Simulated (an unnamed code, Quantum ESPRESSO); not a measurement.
# LiH (Fm-3m): Raman and infrared activity, part 2 of 3

Wanted: vibrational spectra of LiH (Fm-3m) from linear and non-linear response.

Quantum ESPRESSO 8.0 development, patched; DFT LDA, scalar-relativistic, plane waves, PseudoDojo norm-conserving pseudopotentials.

So far. Step 2 (A first look): A gap of 2.7 eV opens on this mesh, so the crystal is taken as an insulator; the start stands at -4.1 GPa. Step 4 (Self-consistent run for the response): The cell stands at -0.043 GPa, close enough for phonons. The relaxed cell has a = 3.909 Å (conventional setting).

The database entry behind the starting cell differs from later determinations by our own check (the deuteride, about 0.2 % short), so it need not match the best structure at ambient conditions.

### 5. Zone-centre response

At q = 0 one unit cell holds all displacements; symmetry groups them into irreducible representations that are solved one by one. The response to a field gives ε∞ and the Born charges, which polar modes need. Third-order response adds the Raman tensors.

ph.in reads:

```
phonons
&inputph
   prefix = 'x'
   outdir = './tmp'
   fildyn = 'g.dyn'
   tr2_ph = 1.0d-18
   epsil = .true.
   lraman = .true.
   elop = .true.
/
0.000000000000 0.000000000000 0.000000000000
```

Launch:

```
OMP_NUM_THREADS=1 mpirun -n 4 ph.x -nk 4 -in ph.in > ph.out
```

Output:

```text
[banners, grids, parts of the stress and lines that vanish by symmetry left out]
[banner, memory and clock lines left out]
Program PHONON v.8.0dev

     Dynamical matrices for q-points given in input
     (   1q-points):
       N         xq(1)         xq(2)         xq(3)
       1   0.000000000   0.000000000   0.000000000

     ./tmp/x.save/

     IMPORTANT: XC functional enforced from input :
     Exchange-correlation= PW
                           (   1   4   0   0   0   0   0)
     Any further DFT definition will be discarded
     Please, verify this is what you really want

     G-vector sticks info

     Reading collected, re-writing distributed wavefunctions in ./tmp/

     Number and degeneracy of irreps per q-point
       N         xq(1)         xq(2)         xq(3)   N irreps
       1   0.000000000   0.000000000   0.000000000       2
        3   3

     Calculation of q =    0.0000000   0.0000000   0.0000000

     phonons

     bravais-lattice index     =            2
     lattice parameter (alat)  =       7.3875  a.u.
     unit-cell volume          =     100.7934 (a.u.)^3
     number of atoms/cell      =            2
     number of atomic types    =            2
     kinetic-energy cut-off    =      74.0000  Ry
     charge density cut-off    =     296.0000  Ry
     convergence threshold     =      1.0E-18
     beta                      =       0.7000
     number of iterations used =            4
     Exchange-correlation= PW
                           (   1   4   0   0   0   0   0)

     celldm(1)=    7.38750  celldm(2)=    0.00000  celldm(3)=    0.00000
     celldm(4)=    0.00000  celldm(5)=    0.00000  celldm(6)=    0.00000

     crystal axes: (cart. coord. in units of alat)
               a(1) = ( -0.5000  0.0000  0.5000 )
               a(2) = (  0.0000  0.5000  0.5000 )
               a(3) = ( -0.5000  0.5000  0.0000 )

     reciprocal axes: (cart. coord. in units 2 pi/alat)
               b(1) = ( -1.0000 -1.0000  1.0000 )
               b(2) = (  1.0000  1.0000  1.0000 )
               b(3) = ( -1.0000  1.0000 -1.0000 )

     Atoms inside the unit cell:

     Cartesian axes

     site n.  atom      mass           positions (alat units)
        1  Li      6.9400   tau(    1) = (    0.00000    0.00000    0.00000  )
        2  H       1.0080   tau(    2) = (   -0.50000    0.50000    0.50000  )

     Computing dynamical matrix for
                    q = (   0.0000000   0.0000000   0.0000000 )

     49 Sym.Ops. (with q -> -q+G )

     G cutoff =  409.1916  (   8657 G-vectors)     FFT grid: ( 30, 30, 30)
     number of k points=    72
                       cart. coord. in units 2pi/alat
        k(    1) = (   0.0000000   0.0000000   0.0000000), wk =   0.0011574
        k(    2) = (  -0.0833333   0.0833333  -0.0833333), wk =   0.0092593
        k(    3) = (  -0.1666667   0.1666667  -0.1666667), wk =   0.0092593
        [... further k-points left out ...]

     PseudoPot. # 1 for Li read from file:
     ./pseudo/Li.upf
     Pseudo is Norm-conserving, Zval =  3.0

     PseudoPot. # 2 for H  read from file:
     ./pseudo/H.upf
     Pseudo is Norm-conserving, Zval =  1.0

     Mode symmetry, O_h (m-3m)  point group:

     Electric field:
     Dielectric constant
     Born effective charges as d Force / d E
     Raman tensor
     Electro-optic tensor

     Atomic displacements:
     There are    2 irreducible representations

     Representation     1      3 modes -  To be done

     Representation     2      3 modes -  To be done

     Alpha used in Ewald sum =   2.8000

     Electric Fields Calculation

     The passes end when |ddv_scf|^2 is under  2.1E-19 (on this mesh; tr2_ph alone asks  1.0E-18)

      iter #   1   av.it.:   4.5
      thresh= 1.000E-02 alpha_mix =  0.700 |ddv_scf|^2 =  1.300E-08

      [... iterations left out ...]
      iter #   6   av.it.:   8.0
      thresh= 3.534E-10 alpha_mix =  0.700 |ddv_scf|^2 =  1.883E-19

     End of electric fields calculation

          Dielectric constant in cartesian axis

          (       5.009673023      -0.000000000       0.000000000 )
          (      -0.000000000       5.009673023      -0.000000000 )
          (       0.000000000      -0.000000000       5.009673023 )

          Effective charges (d Force / dE) in cartesian axis without acoustic sum rule applied (asr)

           atom    1  Li    Mean Z*:        1.02671
      Ex  (        1.02671       -0.00000        0.00000 )
      Ey  (        0.00000        1.02671       -0.00000 )
      Ez  (        0.00000       -0.00000        1.02671 )
           atom    2  H     Mean Z*:       -1.02746
      Ex  (       -1.02746       -0.00000       -0.00000 )
      Ey  (       -0.00000       -1.02746        0.00000 )
      Ez  (       -0.00000        0.00000       -1.02746 )

          Effective charges Sum: Mean:       -0.00075
             -0.00075       -0.00000       -0.00000
             -0.00000       -0.00075        0.00000
             -0.00000        0.00000       -0.00075

          Effective charges (d Force / dE) in cartesian axis with asr applied:
           atom    1  Li    Mean Z*:        1.02709
      E*x (        1.02709        0.00000        0.00000 )
      E*y (        0.00000        1.02709       -0.00000 )
      E*z (        0.00000       -0.00000        1.02709 )
           atom    2  H     Mean Z*:       -1.02709
      E*x (       -1.02709       -0.00000       -0.00000 )
      E*y (       -0.00000       -1.02709        0.00000 )
      E*z (       -0.00000        0.00000       -1.02709 )

     Calling punch_plot_e
     Writing on file  drho

     Computing Pc [DH,Drho] |psi>

     Derivative coefficient:  0.001000    Threshold: 1.00E-12
     Message from routine dhdrhopsi:
     some bands at k + dk did not converge to eth_ns: the Raman tensors may be inaccurate, compare with a run at another eth_ns or dek
     Non-scf  u_k: avg # of iterations =  9.4
     Non-scf Du_k: avg # of iterations = 15.6

          Dielectric constant from finite-differences

          (       5.009581794       0.000000000       0.000000000 )
          (       0.000000000       5.009581794      -0.000000000 )
          (       0.000000000      -0.000000000       5.009581794 )

              Electro-optic tensor is defined as
            the derivative of the dielectric tensor
              with respect to one electric field
                 units are Rydberg a.u.

            to obtain the static chi^2 multiply by 1/2

            to convert to pm/Volt multiply per 2.7502

          Electro-optic tensor in cartesian axis:

          (      -0.000000000       0.000000000      -0.000000000 )
          (       0.000000000      -0.000000000      -0.000000000 )
          (      -0.000000000       0.000000000      -0.000000000 )

          (      -0.000000000      -0.000000000      -0.000000000 )
          (      -0.000000000      -0.000000000      -0.000000000 )
          (      -0.000000000       0.000000000      -0.000000000 )

          (       0.000000000       0.000000000      -0.000000000 )
          (       0.000000000      -0.000000000      -0.000000000 )
          (      -0.000000000      -0.000000000      -0.000000000 )

          Electro-optic tensor: contribution #   1

          (       0.000000000       0.000000000       0.000000000 )
          (       0.000000000      -0.000000000       0.000000000 )
          (       0.000000000       0.000000000       0.000000000 )

          (       0.000000000      -0.000000000       0.000000000 )
          (      -0.000000000      -0.000000000      -0.000000000 )
          (       0.000000000      -0.000000000       0.000000000 )

          (      -0.000000000       0.000000000      -0.000000000 )
          (       0.000000000       0.000000000      -0.000000000 )
          (      -0.000000000      -0.000000000      -0.000000000 )

          Electro-optic tensor: contribution #   2

          (       0.000000000      -0.000000000       0.000000000 )
          (      -0.000000000      -0.000000000      -0.000000000 )
          (       0.000000000       0.000000000       0.000000000 )

          (       0.000000000       0.000000000      -0.000000000 )
          (      -0.000000000       0.000000000      -0.000000000 )
          (       0.000000000       0.000000000       0.000000000 )

          (      -0.000000000      -0.000000000       0.000000000 )
          (      -0.000000000      -0.000000000       0.000000000 )
          (       0.000000000       0.000000000       0.000000000 )

     Computing Second order response

      iter #   1   av.it.:   5.3
      thresh= 1.000E-02 alpha_mix =  0.700 |ddv_scf|^2 =  8.596E-07

      [... iterations left out ...]
      iter #   8   av.it.:   8.0
      thresh= 2.648E-11 alpha_mix =  0.700 |ddv_scf|^2 =  3.045E-23

          Raman tensor (au^-1) in cartesian axis

           atom      1
          (      -0.000000000      -0.000000000      -0.000000000 )
          (      -0.000000000       0.000000000      -0.000000000 )
          (       0.000000000       0.000000000      -0.000000000 )

          (      -0.000000000      -0.000000000      -0.000000000 )
          (       0.000000000       0.000000000       0.000000000 )
          (      -0.000000000      -0.000000000       0.000000000 )

          (       0.000000000       0.000000000      -0.000000000 )
          (       0.000000000      -0.000000000      -0.000000000 )
          (       0.000000000       0.000000000      -0.000000000 )

           atom      2
          (       0.000000000       0.000000000      -0.000000000 )
          (       0.000000000       0.000000000      -0.000000000 )
          (       0.000000000      -0.000000000      -0.000000000 )

          (       0.000000000       0.000000000      -0.000000000 )
          (       0.000000000      -0.000000000      -0.000000000 )
          (      -0.000000000      -0.000000000      -0.000000000 )

          (       0.000000000       0.000000000      -0.000000000 )
          (       0.000000000       0.000000000      -0.000000000 )
          (       0.000000000      -0.000000000       0.000000000 )

     Raman tensor (A^2)

     atom #    1    pol.  1
     -0.870895840893E-25     -0.967662045436E-26     -0.183855788633E-24
     -0.967662045436E-26      0.290298613631E-25     -0.677363431805E-25
      0.483831022718E-25      0.870895840893E-25     -0.203209029542E-24
     atom #    1    pol.  2
     -0.677363431805E-25     -0.290298613631E-25     -0.164502547724E-24
      0.125796065907E-24      0.125796065907E-24      0.677363431805E-25
[...]
atom #    1    pol.  3
[...]
atom #    2    pol.  1
[...]
atom #    2    pol.  2
[...]
atom #    2    pol.  3
[...]
0.677363431805E-25     -0.967662045436E-26      0.319328474994E-24

     Representation #   1 modes #   1   2   3

     Self-consistent Calculation

     The passes end when |ddv_scf|^2 is under  2.1E-19 (on this mesh; tr2_ph alone asks  1.0E-18)

      iter #   1   av.it.:   4.1
      thresh= 1.000E-02 alpha_mix =  0.700 |ddv_scf|^2 =  7.712E-09

      [... iterations left out ...]
      iter #   7   av.it.:   7.6
      thresh= 4.681E-11 alpha_mix =  0.700 |ddv_scf|^2 =  1.734E-23

     End of self-consistent calculation

     Convergence has been achieved

     Representation #   2 modes #   4   5   6

     Self-consistent Calculation

     The passes end when |ddv_scf|^2 is under  2.1E-19 (on this mesh; tr2_ph alone asks  1.0E-18)

      iter #   1   av.it.:   5.5
      thresh= 1.000E-02 alpha_mix =  0.700 |ddv_scf|^2 =  3.177E-07

      [... iterations left out ...]
      iter #   7   av.it.:   7.5
      thresh= 1.548E-10 alpha_mix =  0.700 |ddv_scf|^2 =  3.451E-22

     End of self-consistent calculation

     Convergence has been achieved

     Number of q in the star =    1
     List of q in the star:
          1   0.000000000   0.000000000   0.000000000

          Dielectric constant in cartesian axis

          (       5.009673023      -0.000000000       0.000000000 )
          (      -0.000000000       5.009673023      -0.000000000 )
          (       0.000000000      -0.000000000       5.009673023 )

          Effective charges (d Force / dE) in cartesian axis without acoustic sum rule applied (asr)

           atom    1  Li    Mean Z*:        1.02671
      Ex  (        1.02671       -0.00000        0.00000 )
      Ey  (        0.00000        1.02671       -0.00000 )
      Ez  (        0.00000       -0.00000        1.02671 )
           atom    2  H     Mean Z*:       -1.02746
      Ex  (       -1.02746       -0.00000       -0.00000 )
      Ey  (       -0.00000       -1.02746        0.00000 )
      Ez  (       -0.00000        0.00000       -1.02746 )

          Effective charges Sum: Mean:       -0.00075
             -0.00075       -0.00000       -0.00000
             -0.00000       -0.00075        0.00000
             -0.00000        0.00000       -0.00075

          Effective charges (d Force / dE) in cartesian axis with asr applied:
           atom    1  Li    Mean Z*:        1.02709
      E*x (        1.02709        0.00000        0.00000 )
      E*y (        0.00000        1.02709       -0.00000 )
      E*z (        0.00000       -0.00000        1.02709 )
           atom    2  H     Mean Z*:       -1.02709
      E*x (       -1.02709       -0.00000       -0.00000 )
      E*y (       -0.00000       -1.02709        0.00000 )
      E*z (       -0.00000        0.00000       -1.02709 )

     Diagonalizing the dynamical matrix

     q = (    0.000000000   0.000000000   0.000000000 )

 **************************************************************************
     freq (    1) =       0.050238 [THz] =       1.675749 [cm-1]
     freq (    2) =       0.050238 [THz] =       1.675749 [cm-1]
     freq (    3) =       0.050238 [THz] =       1.675749 [cm-1]
     freq (    4) =      19.411723 [THz] =     647.505395 [cm-1]
     freq (    5) =      19.411723 [THz] =     647.505395 [cm-1]
     freq (    6) =      19.411723 [THz] =     647.505395 [cm-1]
 **************************************************************************

     Mode symmetry, O_h (m-3m)  point group:

     freq (   1-   3) =          1.7  [cm-1]   --> T_1u G_15  G_4- I
     freq (   4-   6) =        647.5  [cm-1]   --> T_1u G_15  G_4- I
```

Numbers from this step:

```yaml
miss_of_the_charge_sum_rule: 7.50e-4 e
largest_acoustic_frequency_at_the_zone_centre_before_the_sum_rule: 1.68 cm⁻¹
highest_optical_zone_centre_mode_no_lo_to_term: 647.5 cm⁻¹
lowest_optical_zone_centre_mode: 647.5 cm⁻¹
mean_high_frequency_dielectric_constant: 5.010
largest_born_charge_in_size_third_of_the_trace: 1.028 e
```

Born charge (rows field, columns displacement), before the sum rule (e), principal values of the symmetric part by kind of site:

```
atom  atoms with these values    low  middle   high   mean
 Li1                        1   1.03    1.03   1.03   1.03
  H2                        1  -1.03   -1.03  -1.03  -1.03
```

In full for H2:

```
-1.03  0.00  0.00
 0.00 -1.03  0.00
 0.00  0.00 -1.03
```

High-frequency dielectric tensor:

```
5.01 0.00 0.00
0.00 5.01 0.00
0.00 0.00 5.01
```

The acoustic modes at Γ come out as far as 1.7 cm⁻¹ from zero, where they should vanish, a small numerical error; the Born charges miss their sum rule by 7.5e-4 e, which is good.

### 6. Modes with the sum rule

A rigid shift of the crystal must cost nothing, but grids and finite bases break this; the acoustic sum rule is imposed before the matrix is diagonalised again. With Born charges the intensities follow, and the static dielectric tensor.

dynmat.in reads:

```
&input
   fildyn = 'g.dyn'
   asr = 'simple'
   fileig = 'dynmat.eig'
   lperm = .true.
/
```

Launch:

```
dynmat.x -in dynmat.in > dynmat.out
```

Output:

```text
[banner, memory and clock lines left out]
Program DYNMAT v.8.0dev

     Reading Dynamical Matrix from file g.dyn
     ...Force constants read
     ...epsilon and Z* read
     ...Raman cross sections read
     A direction for q was not specified:TO-LO splitting will be absent

     Polarizability (A^3 units)
     multiply by 0.427980 for Clausius-Mossotti correction (not under assume_isolated = 'mt')
         4.765788   -0.000000    0.000000
        -0.000000    4.765788   -0.000000
         0.000000   -0.000000    4.765788

     IR activities are in (D/A)^2/amu units

# mode   [cm-1]    [THz]      IR
    1     -0.00   -0.0000    0.0000
    2     -0.00   -0.0000    0.0000
    3     -0.00   -0.0000    0.0000
    4    647.51   19.4117   27.6516
    5    647.51   19.4117   27.6516
    6    647.51   19.4117   27.6516

Electronic dielectric permittivity tensor (relative, adimensional)
         5.009673   -0.000000    0.000000
        -0.000000    5.009673   -0.000000
         0.000000   -0.000000    5.009673

 ... with zone-center polar mode contributions
        14.427497    0.000000    0.000000
         0.000000   14.427497    0.000000
         0.000000    0.000000   14.427497
```

Read from the output:

```yaml
mean_static_dielectric_constant: 14.43
```

Unit eigenvectors of the mass-weighted matrix after the sum rule; no LO-TO term. Modes at Γ, with each element's share of the kinetic energy:

```
mode  frequency (cm⁻¹)  symmetry  Li %  H %
   1               0.0  acoustic    87   13
   2               0.0  acoustic    87   13
   3               0.0  acoustic    87   13
   4             647.5       T1u    13   87
   5             647.5       T1u    13   87
   6             647.5       T1u    13   87
```

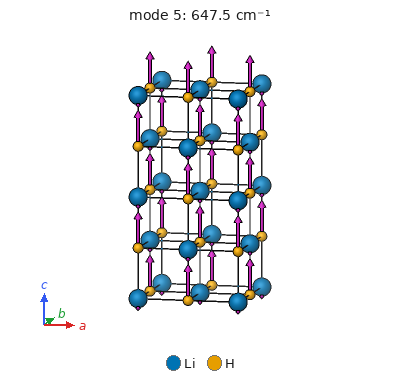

Displacement patterns of mode 5 at Γ; arrows are exaggerated. 1×1×2 conventional cells are drawn. Some periodic images of atoms are drawn too.

Degenerate modes summed, no LO-TO term. Lines of the infrared spectrum (strongest = 100):

```
position (cm⁻¹)  lines merged  label  IR intensity, relative
            648             3    T1u                     100
```

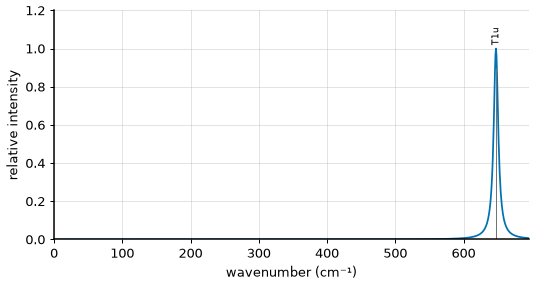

The infrared spectrum, broadened with Lorentzians of width 8 cm⁻¹; bars mark the lines.

Static dielectric tensor (ions relaxed, fixed cell):

```
14.43  0.00  0.00
 0.00 14.43  0.00
 0.00  0.00 14.43
```

The rule moves no optical mode by more than 0.1 cm⁻¹.

### 7. Sum rules set otherwise (asr crystal)

The rule can be imposed in more than one way; the choices should agree where the raw error is small.

dynmat.in reads:

```
&input
   fildyn = 'g.dyn'
   asr = 'crystal'
   fileig = 'dynmat.eig'
   lperm = .true.
/
```

Launch:

```
dynmat.x -in dynmat.in > dynmat.out
```

Output:

```text
[banner, memory and clock lines left out]
Program DYNMAT v.8.0dev

     Reading Dynamical Matrix from file g.dyn
     ...Force constants read
     ...epsilon and Z* read
     ...Raman cross sections read
     Acoustic Sum Rule: || Z*(ASR) - Z*(orig)|| =    9.225116E-04
     Acoustic Sum Rule: ||dyn(ASR) - dyn(orig)||=    2.759389E-06
     A direction for q was not specified:TO-LO splitting will be absent

     Polarizability (A^3 units)
     multiply by 0.427980 for Clausius-Mossotti correction (not under assume_isolated = 'mt')
         4.765788   -0.000000    0.000000
        -0.000000    4.765788   -0.000000
         0.000000   -0.000000    4.765788

     IR activities are in (D/A)^2/amu units

# mode   [cm-1]    [THz]      IR
    1     -0.00   -0.0000    0.0000
    2     -0.00   -0.0000    0.0000
    3     -0.00   -0.0000    0.0000
    4    647.51   19.4119   27.6516
    5    647.51   19.4119   27.6516
    6    647.51   19.4119   27.6516

Electronic dielectric permittivity tensor (relative, adimensional)
         5.009673   -0.000000    0.000000
        -0.000000    5.009673   -0.000000
         0.000000   -0.000000    5.009673

 ... with zone-center polar mode contributions
        14.427354    0.000000    0.000000
         0.000000   14.427354   -0.000000
         0.000000   -0.000000   14.427354
```

Zone-centre frequencies as printed; negative means imaginary. Modes:

```
mode  frequency (cm⁻¹)
   1                 0
   2                 0
   3                 0
   4             647.5
   5             647.5
   6             647.5
```

Against the first rule no mode moves by more than 0.1 cm⁻¹.

(Continued in part 3 of 3.)

[Host names and launcher messages were left out of these logs when they were recorded.]

[Logs are printed without paths, hosts, clocks, repeated set-up lines and the standing remarks that a program may print on its own settings, such as how far it seeks lower states.]

[Hosts, paths, dates, database ids (printed as entryN), source tags and the programs' standing remarks are cut or masked in the printed files.]
